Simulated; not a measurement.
# Relaxation around Au on the Mg site in MgO

Au on the Mg site in MgO, a crystal with space group Fm3̄m: charge state −1, in a supercell of 54 atoms. The atoms were relaxed with r²SCAN.

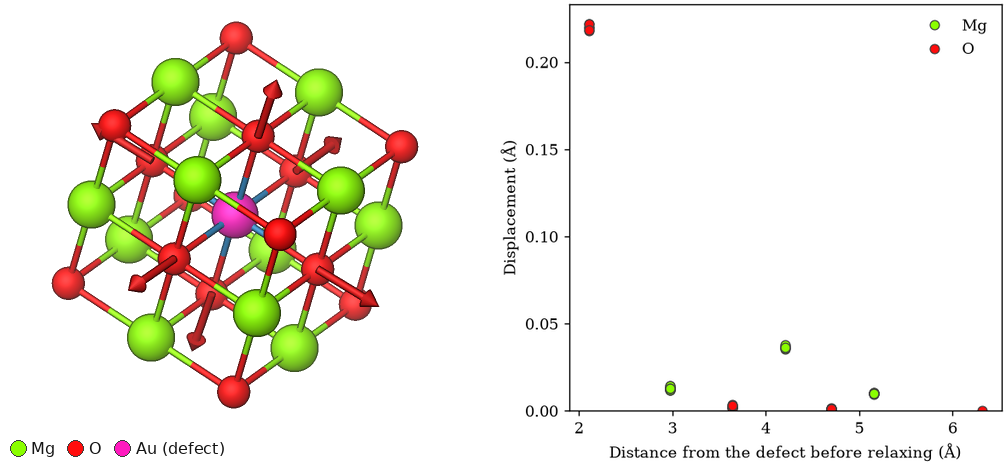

Left: the surroundings of the defect before relaxing, with arrows 7 times as long as the displacements. Right: how far each other atom moves.

The nearest neighbours of the Au atom are six O. Their distance from it grows from 2.10 to 2.32 Å on average. The largest displacement of another atom is 0.22 Å; beyond 4.5 Å, half the shortest distance between a defect and its periodic image, no atom moves by more than 0.02 Å.

Measured cost: 78 s on 4 threads of Arm Neoverse V1, shared host (relaxation of atoms, r2SCAN, Mg26AuO27, 54 atoms, charge -1, k-mesh 1×1×1, cutoff 500 eV).
